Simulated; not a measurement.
# Ga2O3 (C2/m): the host for defect calculations

Aim: the runs on the perfect crystal Ga2O3 (C2/m) that a defect calculation needs first.

Method: plane-wave PAW DFT, PBEsol; relaxation of the host's cell and atoms; PAW set soft_1, in the first sound run; inputs show where later runs differ.

### Step 1. Starting point

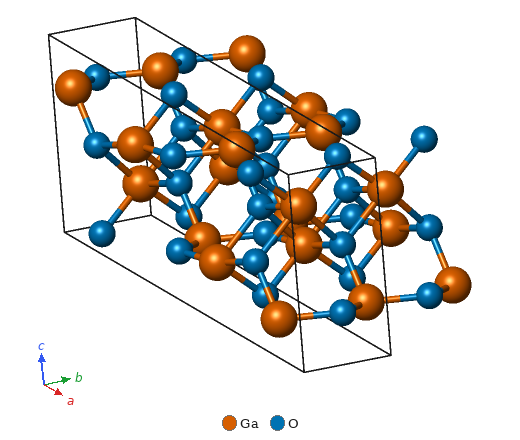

The cell as given, slightly off an axis (gallium orange, oxygen blue). 1×2×1 cells are drawn. This picture shows the conventional cell, with its axes. Some periodic images of atoms are drawn too.

### Step 2. Host cell relaxation

Lattice and positions are set free, within the symmetry that the program keeps.

cell/input.yaml

```yaml
crystal:
  lattice:
    - [6.1402367, -1.5237837, 0.0]
    - [6.1402367, 1.5237837, 0.0]
    - [-1.3841309, 0.0, 5.6503489]
  atoms:
    - { symbol: Ga, position: [0.3411617, 0.3411617, 0.68526966] }
    - { symbol: Ga, position: [0.6588383, 0.6588383, 0.31473034] }
    - { symbol: Ga, position: [0.9095256, 0.9095256, 0.205214] }
    - { symbol: Ga, position: [0.0904744, 0.0904744, 0.794786] }
    - { symbol: O, position: [0.50353087, 0.50353087, 0.74333591] }
    - { symbol: O, position: [0.49646913, 0.49646913, 0.25666409] }
    - { symbol: O, position: [0.82662894, 0.82662894, 0.43676984] }
    - { symbol: O, position: [0.17337106, 0.17337106, 0.56323016] }
    - { symbol: O, position: [0.16450498, 0.16450498, 0.10915408] }
    - { symbol: O, position: [0.83549502, 0.83549502, 0.89084592] }
basis:
  ecutwfc: 420
  xc_grid: 2
hamiltonian:
  xc: pbesol
  pseudopotentials: { kind: paw, paw: { folder: soft_1 }, xc_functional: pbe }
kpoints:
  mp_grid: { grid: [9, 9, 5] }
scf:
  occupations: { method: fixed }
  max_iter: 100
relax:
  f_tol: 0.005
  max_steps: 60
  cell: {}
output:
  forces: true
  stress: true
checkpoint:
  write: "../cell.run"
  compress: false
  write_wavefunctions: false
  write_every: 100000
```

On the command line:

```
$ dft run input.yaml --threads 32 --pin off --max-ram 84787MiB --backend cpu --events-out ev --progress --plain --runs-dir out
```

Numbers of over 12 decimals in the logs are rounded to 6 here.

Output:

```text
[... repeated set-up lines and file paths are left out, and long positions are rounded to six places ...]
basis.fft_grid_basis auto: the FFT boxes are laid along the combinations [[1, -1, 0], [0, 1, 0], [0, 0, 1]] of the cell's own vectors, 3.048, 6.326 and 5.817 Å long. The dense box has 24×45×40 points. [...]
Engine: dft, aarch64-unknown-linux-gnu
Pseudopotentials: kind: paw
Pseudopotential: Ga, paw, valence charge 13, recommended cutoff 420 eV (normal), soft_1/Ga.paw
Pseudopotential: O, paw, valence charge 6, recommended cutoff 420 eV (normal), soft_1/O.paw
Functional definition: PBEsol
  exchange = pbesol_x
  correlation = pbesol_c
Crystal: 10 atoms, lattice volume = 105.734 Å³
Basis set: ecut = 420 eV, 2047 PW (Γ), FFT grids on a1−a2, a2, a3, exchange–correlation on 48×90×80 points (8 copies of the dense FFT grid, shifted against one another)
Bands: 54, of which v1, the nominal top of the filled ones, is band 44 counted from 1 (43 counted from 0)
Symmetry: 4 space group operations
Space group: C2/m (ITA 12), of the structure as read, at distance tolerance 4.7e-5 Å
k-points: 115 of 405
Non-local potential: Ga, projectors of the file, l = 0: 2, l = 1: 2, l = 2: 3, l = 3: 1
Non-local potential: O, projectors of the file, l = 0: 2, l = 1: 2, l = 2: 1
PAW form: soft (Blöchl's): semilocal exchange-correlation on the pseudo side does not see the compensation charge
PAW frozen core: Ga, regenerated for the run's functional, and the local potential with it (the file was generated under x = pbe(κ = 0.804, μ = 0.219515), c = pbe(β = 0.066725))
PAW frozen core: O, regenerated for the run's functional, and the local potential with it (the file was generated under x = pbe(κ = 0.804, μ = 0.219515), c = pbe(β = 0.066725))
PAW one-centre angular grid: Ga, 590 points (default); XC on 64 Gauss nodes
PAW one-centre angular grid: O, 110 points (default); XC on 64 Gauss nodes
Initial density: superposition of atomic densities (chi_scale 0.1, normalization cell, long waves kept (reshape's long-wave potential 0.03 eV rms))
Initial wavefunctions: pseudopotential atomic-orbital guess
Functional: x = pbesol(κ = 0.804, μ = 0.123457), c = pbesol(β = 0.046)
SCF iter   1: F=—  HF=-18344.095986 eV  |Δ(HF+E_count)|=         —  Δρ=1.16e-1  dr2=6.45e0  Hψ=17615
preconditioner: auto → Resta (q_TF=auto, 2.646 Å⁻¹)  ε∞=4.3  [insulator: Δε(μ)=2.633 eV  Ē_g=18.695 eV  n_scr=34 (ndim 8)  ℏωp=33.9 eV  f_vac=0.000  ε∞_Penn≈4.3]
SCF iter   2: F=—  HF=-18342.458864 eV  |Δ(HF+E_count)|=    1.64e0  Δρ=5.24e-2  dr2=1.36e0  Hψ=11944
SCF iter   3: F=—  HF=-18341.930208 eV  |Δ(HF+E_count)|=   5.29e-1  Δρ=1.52e-2  dr2=1.80e-1  Hψ=9567
automatic band count: iteration 3 solves 52 bands in place of 54: the levels show a gap, and the empty bands left out lie too high to hold charge; the band table lists the bands solved (type scf.n_extra_bands for more)
SCF iter   4: F=—  HF=-18341.852906 eV  |Δ(HF+E_count)|=   7.73e-2  Δρ=4.56e-3  dr2=1.76e-2  Hψ=10370
[...]
SCF iter  10: F=-18341.866350 eV  HF=-18341.866350 eV  |Δ(HF+E_count)|=   1.71e-7  Δρ=5.93e-6  dr2=2.92e-8  Hψ=21231
SCF 1 converged in 10 iterations: F = -18341.866350 eV  dr2 = 2.92e-8
  greatest PAW one-centre occupation: 0.998 electrons in one spin orbital (limit 2), on the Ga atom at site 1 (counted from 0), in its partial waves of l = 2
relax step   1: F+E_penalty+E_count = -18341.86635041 eV  Δ(F+E_penalty+E_count) = +0.000e0 eV  max|allowed force component| = 6.935e-2 eV/Å  Δτ_max = 0.0000 Å  P = -0.157 GPa  Ω = 105.734 Å³  (10 SCF iters, dr2 threshold 1.00e-7 eV, accepted)
[... the SCF cycles and remarks between the steps are left out from here to the last step ...]
relax step   2: F+E_penalty+E_count = -18341.86738105 eV  Δ(F+E_penalty+E_count) = -1.031e-3 eV  max|allowed force component| = 2.572e-2 eV/Å  Δτ_max = 0.0061 Å  P = -0.024 GPa  Ω = 105.628 Å³  energy of the carried Pulay correction = +3.169e-4 eV  (5 SCF iters, dr2 threshold 3.01e-7 eV, accepted)
relax step   3: F+E_penalty+E_count = -18341.86756734 eV  Δ(F+E_penalty+E_count) = -1.863e-4 eV  max|allowed force component| = 1.169e-2 eV/Å  Δτ_max = 0.0023 Å  P = +0.009 GPa  Ω = 105.598 Å³  energy of the carried Pulay correction = +4.072e-4 eV  (5 SCF iters, dr2 threshold 8.07e-8 eV, accepted)
relax step   4: F+E_penalty+E_count = -18341.86759573 eV  Δ(F+E_penalty+E_count) = -2.839e-5 eV  max|allowed force component| = 4.024e-3 eV/Å  Δτ_max = 0.0017 Å  P = +0.001 GPa  Ω = 105.600 Å³  energy of the carried Pulay correction = +4.012e-4 eV  (6 SCF iters, dr2 threshold 1.56e-8 eV, accepted)
[...]
iter 1 solved again at ethr=2.29e-8 eV; its pass at ethr=3.10e-3 eV (dr2=2.02e-5 eV) is discarded
SCF iter   1: F=—  HF=-18341.867105 eV  |Δ(HF+E_count)|=         —  Δρ=1.29e-5  dr2=3.00e-8  Hψ=35350
[...]
SCF iter   2: F=—  HF=-18341.867153 eV  |Δ(HF+E_count)|=   4.79e-5  Δρ=6.65e-6  dr2=1.00e-8  Hψ=10818
SCF iter   3: F=—  HF=-18341.867153 eV  |Δ(HF+E_count)|=   9.70e-9  Δρ=2.18e-6  dr2=1.15e-9  Hψ=10057
SCF iter   4: F=-18341.867153 eV  HF=-18341.867153 eV  |Δ(HF+E_count)|=  6.77e-10  Δρ=3.18e-7  dr2=8.25e-11  Hψ=25361
SCF 5 converged in 4 iterations: F = -18341.867153 eV  dr2 = 8.25e-11
relax step   5: F+E_penalty+E_count = -18341.86715301 eV  Δ(F+E_penalty+E_count) = +4.427e-4 eV  max|allowed force component| = 4.032e-3 eV/Å  Δτ_max = 0.0000 Å  P = -0.006 GPa  Ω = 105.600 Å³  stress off target by 1.53e-2 GPa  SCF on the basis re-selected at this cell (its energy is not comparable with the rows above)  (4 SCF iters)
basis re-selected at this cell: Δ(F+E_penalty+E_count) = +4.427e-4 eV, ΔP = -0.007 GPa vs the last step (what re-selecting the basis moved, of the pressure what is left beyond the Pulay correction that the steps carried, after the strain that the cell walked [...]
SCF converged after 4 iterations
Free energy (F): -18341.867153 eV
Harris-Foulkes:  -18341.867153 eV  (|F-HF|=2.18e-11)
Internal energy: -18341.867153 eV  (E = F + TS)
E sigma→0 (E₀):  -18341.867153 eV
Fermi energy:    7.896302 eV
--- Per-component energies (eV) ---
  E_band       = -117.497380
  E_kinetic    = 1459.548100
  E_local      = -7006.173278  (includes V_loc(G=0)·N_el)
  E_nonlocal   = -27.710273
  E_hartree    = 4086.599486
  E_xc         = -669.816623
  E_vxc        = -762.543925  (∫ρ·V_xc dr)
  E_paw        = -8788.293098  (= ΣΔE_a)
  E_vpaw       = -1953.821336  (= ΣTr[D̂ρ^β])
  E_aug_tail   = 0.003682  (compensation charges beyond the density's cutoff)
  E_ewald      = -7399.688793
  E_core_change = 3.663644  (= ΣΔE_core)
  E_smearing   = -0.000000  (= −TS)
  E_closure    = 0.000000  (closes the sum)
  Σ components = -18341.867153   (vs F -18341.867153, Δ=0.00e0)
--- Forces (eV/Å), atoms counted from 1 ---
  atom   1  Ga    -0.00226789     0.00000000     0.00403216
  atom   2  Ga     0.00226789    -0.00000000    -0.00403216
  atom   3  Ga     0.00246945    -0.00000000     0.00226928
  atom   4  Ga    -0.00246945     0.00000000    -0.00226928
  atom   5  O     -0.00026029    -0.00000000     0.00039396
  atom   6  O      0.00026029     0.00000000    -0.00039396
  [... 4 more lines of this table ...]
  max |Σ_I F_I| component: 0.00e0 eV/Å
--- Stress (GPa, compression-positive) ---
       -0.003633       0.000000      -0.013408
        0.000000      -0.014086      -0.000000
       -0.013408      -0.000000       0.000109
  P = ⅓ Tr σ = -0.0059 GPa (-0.059 kbar)
--- Relaxed structure (4 steps of the walk, 4 accepted, 1 SCFs on fresh bases) ---
  F+E_penalty+E_count = -18341.86715301 eV   max|allowed force component| = 4.032e-3 eV/Å   (the final SCF, on the basis selected at the relaxed cell)
  cell:  # Å, volume = 105.5998 Å³
    - [6.138977, -1.523649, 0.00393351]
    - [6.138977, 1.523649, 0.00393351]
    - [-1.380227, -3.3633966435842005e-19, 5.643959]
  atoms:
    - { symbol: Ga, position: [0.341276, 0.341276, 0.685441] }
    - { symbol: Ga, position: [0.658724, 0.658724, 0.314559] }
    - { symbol: Ga, position: [0.909492, 0.909492, 0.204603] }
    - { symbol: Ga, position: [0.090508, 0.090508, 0.795397] }
    - { symbol: O, position: [0.503788, 0.503788, 0.744085] }
    - { symbol: O, position: [0.496212, 0.496212, 0.255915] }
  [... 4 more lines of this table ...]
```

Elapsed: 8 s, on 32 threads of Arm Neoverse V2, shared host; peak memory 1 GiB; 2.7 min of CPU time.

Step by step:

| step | energy less that of the first step (eV) | largest force component (eV/Å) | pressure (GPa) | volume (Å³) |
| --- | --- | --- | --- | --- |
| 1 | 0.0000 | 0.0694 | -0.16 | 105.73 |
| 2 | -0.0010 | 0.0257 | -0.02 | 105.63 |
| 3 | -0.0012 | 0.0117 | 0.01 | 105.60 |
| 4 | -0.0012 | 0.0040 | 0.00 | 105.60 |
| 5* | -0.0008 | 0.0040 | -0.01 | 105.60 |

Relaxation steps marked * repeat the geometry before them on a plane-wave basis chosen anew for their cell, so energy and pressure can jump there.

Forces are held to the 4 operations that the run works with; a distortion that breaks them can't arise in this run.

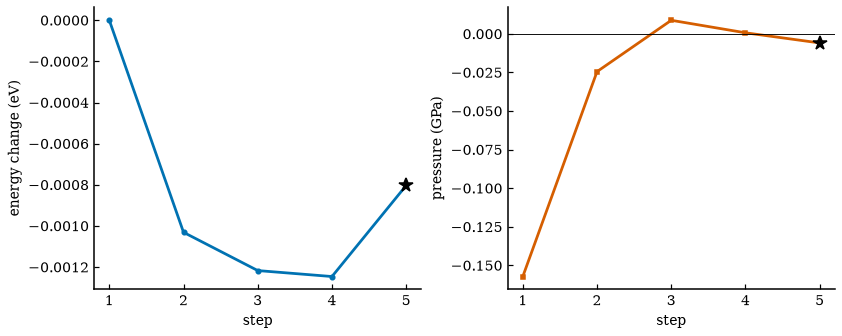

Energy and pressure along the relaxation. Stars mark steps on a basis chosen anew.

| cell as run | before | after | change |
| --- | --- | --- | --- |
| a (Å) | 6.326 | 6.325 | -0.0 % |
| b (Å) | 6.326 | 6.325 | -0.0 % |
| c (Å) | 5.817 | 5.810 | -0.1 % |
| α (°) | 103.35 | 103.29 | -0.1 % |
| β (°) | 103.35 | 103.29 | -0.1 % |
| volume (Å³/atom) | 10.57 | 10.56 | -0.1 % |

Numbers from this step:

```yaml
pressure: -0.005870 GPa
```

### Step 3. Dielectric tensors of the host

The response to a uniform electric field gives the electronic dielectric tensor.

This step: plane-wave PAW DFPT, PBEsol; dielectric tensors, Born charges and zone-centre modes of the host; PAW set soft_1.

eps/input.yaml

```yaml
crystal:
  lattice:
    - [6.1389769346, -1.5236493739, 0.0039335052]
    - [6.1389769346, 1.5236493739, 0.0039335052]
    - [-1.3802272464, 0.0, 5.643958809]
  atoms:
    - { symbol: Ga, position: [0.3412764239, 0.3412764239, 0.6854405841] }
    - { symbol: Ga, position: [0.6587235761, 0.6587235761, 0.3145594159] }
    - { symbol: Ga, position: [0.9094923097, 0.9094923097, 0.2046027331] }
    - { symbol: Ga, position: [0.0905076903, 0.0905076903, 0.7953972669] }
    - { symbol: O, position: [0.5037883928, 0.5037883928, 0.7440849431] }
    - { symbol: O, position: [0.4962116072, 0.4962116072, 0.2559150569] }
    - { symbol: O, position: [0.8267872934, 0.8267872934, 0.4372393425] }
    - { symbol: O, position: [0.1732127066, 0.1732127066, 0.5627606575] }
    - { symbol: O, position: [0.1652740961, 0.1652740961, 0.1095264111] }
    - { symbol: O, position: [0.8347259039, 0.8347259039, 0.8904735889] }
basis:
  ecutwfc: 420
hamiltonian:
  xc: pbesol
  pseudopotentials: { kind: paw, paw: { folder: soft_1 }, xc_functional: pbe }
kpoints:
  mp_grid: { grid: [8, 8, 4] }
scf:
  occupations: { method: fixed }
  max_iter: 100
phonons:
  method: dfpt
  dielectric: true
  rigid_motions: translations
```

Output:

```text
[...]
Crystal: 10 atoms, lattice volume = 105.600 Å³
Basis set: ecut = 420 eV, 2045 PW (Γ), exchange–correlation on 90×90×80 points (8 copies of the dense FFT grid, shifted against one another)
Bands: 54, of which v1, the nominal top of the filled ones, is band 44 counted from 1 (43 counted from 0)
Symmetry: 4 space group operations
k-points: 132 of 256 (irreducible under 1 space group operation, time reversal used)
[...]
SCF iter   1: F=—  HF=-18344.096415 eV  |Δ(HF+E_count)|=         —  Δρ=1.16e-1  dr2=6.45e0  Hψ=20661
[...]
SCF iter   2: F=—  HF=-18342.459937 eV  |Δ(HF+E_count)|=    1.64e0  Δρ=5.24e-2  dr2=1.36e0  Hψ=13840
[...]
SCF iter  13: F=-18341.866998 eV  HF=-18341.866998 eV  |Δ(HF+E_count)|=  6.91e-11  Δρ=1.11e-7  dr2=1.37e-11  Hψ=43622
SCF 1 converged in 13 iterations: F = -18341.866998 eV  dr2 = 1.37e-11
[...]
NSCF: frozen V_eff on 3 k-points
DFPT response loops at Γ: preconditioner auto → Resta (q_TF=auto, 2.647 Å⁻¹)  ε∞=5.2 (no band partly filled); β = 1.00, the filter's whole step (`scf.mixing.beta` (0.50) is not read by the response loops at its default; [...]
── the response to a field inside a basis, on 10×10×6 k-points: an SCF that follows is theirs, and a resumed run solves both again ──
Bands: 45, of which v1, the nominal top of the filled ones, is band 44 counted from 1 (43 counted from 0)
k-points: 165 of 600
[...]
Eigensolver: Dense (165 Hₖ)
SCF iter   1: F=—  HF=-18341.691036 eV  |Δ(HF+E_count)|=         —  Δρ=8.24e-4  dr2=1.70e-4
[...]
SCF iter   6: F=-18341.691158 eV  HF=-18341.691158 eV  |Δ(HF+E_count)|=   2.78e-8  Δρ=2.31e-6  dr2=7.45e-9
SCF 1 converged in 6 iterations: F = -18341.691158 eV  dr2 = 7.45e-9
[...]
SCF converged after 13 iterations
[...]
-1.44588   -0.00000   -0.05883
        -0.00000   -2.10533    0.00000
        -0.03339    0.00000   -2.51160
    site 9:
        -1.44588   -0.00000   -0.05883
        -0.00000   -2.10533    0.00000
        -0.03339    0.00000   -2.51160
  Z* charge neutrality: 1.995e-2 e pre-enforcement
  solved inside a basis spanned on kpoints, on 10×10×6 k-points, its susceptibility summed on 14×14×8: ε∞ is read to err by 1.7e-2, Z* by 2.1e-2 e (field_mesh: kpoints solves on kpoints); Z* is corrected for what the basis lacks
  optical modes at Γ without the LO–TO term, one row a degenerate level:
      ω (cm⁻¹)  modes    IR ((D/Å)²/amu)
        106.04      1             0.0000
        108.05      1             0.0000
        141.59      1             0.0000
        147.52      1             0.1267
        159.95      1             0.0000
        188.51      1            11.2133
        188.84      1             0.0000
        246.16      1             8.1598
        268.48      1             0.6177
        294.67      1            14.4163
        307.33      1             0.0000
        336.70      1             0.0000
        342.70      1             0.0000
        344.40      1             5.1552
        382.72      1             0.0000
        412.92      1            29.5276
        436.40      1            24.3838
        450.74      1             0.0000
        461.48      1             0.0000
        548.52      1            32.2937
        603.33      1             0.0000
        629.91      1             0.0000
        631.11      1             0.0000
        640.08      1            13.2580
        661.49      1             8.5905
        714.04      1             4.6694
        733.30      1             0.0000
  optical modes at Γ + LO–TO along q̂ = [1.0000, 0.0000, 0.0000]:
      ω (cm⁻¹)  modes    IR ((D/Å)²/amu)
        106.04      1             0.0000
        108.05      1             0.0000
        141.59      1             0.0000
        147.52      1             0.1267
        159.95      1             0.0000
        188.84      1             0.0000
        191.03      1            10.7489
[...]
optical modes at Γ + LO–TO along q̂ = [0.0000, 1.0000, 0.0000]:
      ω (cm⁻¹)  modes    IR ((D/Å)²/amu)
[...]
optical modes at Γ + LO–TO along q̂ = [0.0000, 0.0000, 1.0000]:
      ω (cm⁻¹)  modes    IR ((D/Å)²/amu)
[...]
436.40      1            24.3838
        450.74      1             0.0000
        457.84      1            23.2531
        461.48      1             0.0000
        603.33      1             0.0000
        629.91      1             0.0000
        631.11      1             0.0000
        632.50      1            21.4867
        640.08      1            13.2580
        677.27      1             7.4135
        733.30      1             0.0000
        759.03      1            29.7134
```

Elapsed: 2.7 min, on 32 threads; peak memory 4.7 GiB.

In the SCF lines HF is the Harris–Foulkes energy and dr2 the Hartree energy of the density residual, in eV; the loop may stop once dr2 is under the threshold and the program's other checks hold. Hψ counts applications of the Hamiltonian.

Electronic dielectric tensor:

```
4.10 0.00 0.00
0.00 4.20 0.00
0.00 0.00 4.21
```

Static dielectric tensor:

```
11.09  0.00 -0.77
 0.00 10.92  0.00
-0.77  0.00 13.61
```

The principal values of the electronic dielectric tensor are 4.10, 4.20 and 4.21. The principal values of the static dielectric tensor are 10.87, 10.92 and 13.83.

(Part 1 of 2 ends here.)

[Logs are printed without paths, hosts, clocks, repeated set-up lines and the standing remarks that a program may print on its own settings, such as how far it seeks lower states.]

[Hosts, paths, dates, database ids (printed as entryN), source tags and the programs' standing remarks are cut or masked in the printed files.]

[Runs of the host that timed out are not shown.]

[For some hosts the program warned that the k-mesh of the response run may be too coarse for force constants and the static dielectric constant; such warnings are not always shown.]

[The program warned that the k-mesh of a response run behind this text may be too coarse: force constants, and the static dielectric constant and all else formed from them, are not shown converged.]
